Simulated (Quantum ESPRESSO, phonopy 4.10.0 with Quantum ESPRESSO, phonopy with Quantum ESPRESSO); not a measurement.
The system is SiC (Moissanite 3C), space group F-43m.

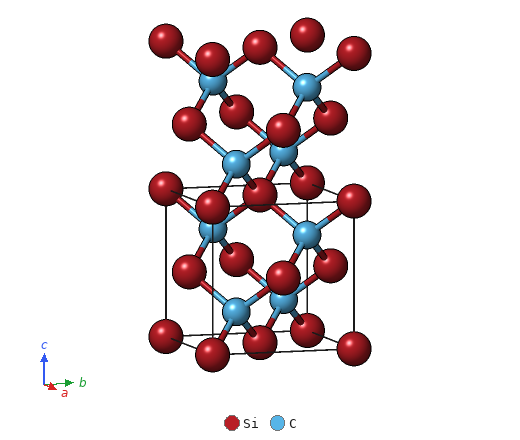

The structure (silicon red, carbon blue). Bonds to atoms that aren't drawn are left out. 1×1×2 conventional cells are drawn. Some periodic images of atoms are drawn too.

The structure is cubic, space group F-43m (No. 216). The conventional cell has a = 4.326 Å, b = 4.326 Å, c = 4.326 Å, α = 90.00°, β = 90.00°, γ = 90.00°. Si has 4 C at 1.87 Å nearest. Nearest to C lie 4 Si at 1.87 Å. Farther neighbours are not listed.

```
Si C
1.0
    -2.16279    0.00000    2.16279
     0.00000    2.16279    2.16279
    -2.16279    2.16279    0.00000
Si C
1 1
Direct
  0.00000 0.00000 0.00000
  0.25000 0.25000 0.25000
```

Level of theory: DFT LDA, scalar-relativistic, plane waves, PseudoDojo norm-conserving pseudopotentials, in phonopy 4.10.0 with Quantum ESPRESSO 7.5. Settings: cutoff 82 Ry, 5×5×5 k-mesh, fixed occupations, 2×2×2 supercell, displacement 0.03 Å, n displaced cells 2, LO to term on.

Phonopy, LO-TO term from ph.x's tensors.

What does the calculation give for the phonon branches?

With 2 atoms in the cell there are 6 branches, three of them acoustic and zero at Γ. The masses differ by a factor of 2.3 (Si against C): the 3 top branches, three for each C, split off, and on this path no mode lies between 635 and 769 cm⁻¹. On this path the spectrum ends at 974 cm⁻¹ (at Γ). No branch goes imaginary on this path.

Phonon branches along the path, in cm⁻¹:

| point | branch 1 | branch 2 | branch 3 | branch 4 | branch 5 | branch 6 |
| --- | --- | --- | --- | --- | --- | --- |
| Γ | 0 | 0 | 0 | 799 | 799 | 974 |
| X | 366 | 366 | 635 | 769 | 769 | 831 |
| U | 341 | 466 | 575 | 769 | 776 | 816 |
| jump to K | 341 | 466 | 575 | 769 | 776 | 816 |
| Γ | 0 | 0 | 0 | 799 | 799 | 974 |
| L | 260 | 260 | 616 | 773 | 773 | 842 |
| W | 393 | 468 | 551 | 770 | 779 | 808 |
| X | 366 | 366 | 635 | 769 | 769 | 831 |

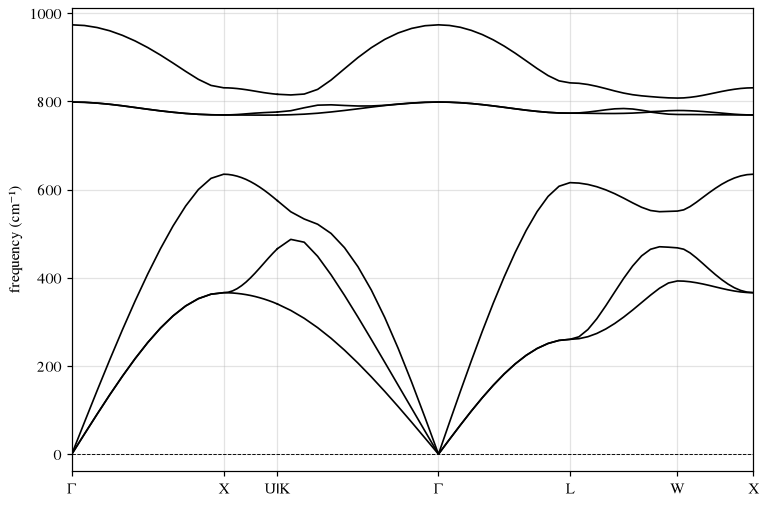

Phonon branches along the path.

[Host names and launcher messages were left out of these logs when they were recorded.]

[Logs are printed without paths, hosts, clocks, repeated set-up lines and the standing remarks that a program may print on its own settings, such as how far it seeks lower states.]

[Hosts, paths, dates, database ids (printed as entryN), source tags and the programs' standing remarks are cut or masked in the printed files.]
